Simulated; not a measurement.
# The crystal structure of K₂Sn₂O₃

K₂Sn₂O₃, cubic, space group I2₁3 (No. 199); a = 8.123 Å. The picture shows the structure after relaxing cell and atoms with LDA.

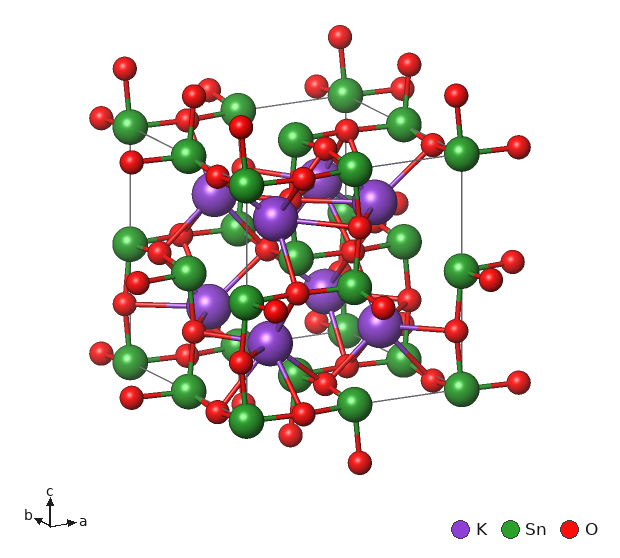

Atoms beyond the cell are drawn where they complete the neighbours of those inside.

## Read from the plot

1. How many O atoms surround each K, and how far away?
2. How many O atoms surround each Sn, and how far away?
3. And seen from O: to which atoms is it bound?

## Answers

1. Six O, three at 2.74 Å and three at 2.88 Å.
2. Three O, 2.05 Å away.
3. To four K and two Sn.

Whether K₂Sn₂O₃ takes this structure at room conditions isn't tested here.

The run (cell relaxation, LDA, K2Sn2O3, 14 atoms, k-mesh 5×5×5, cutoff 420 eV) took 72 s on 1 thread of Intel Xeon 6975P-C (Granite Rapids), shared host.
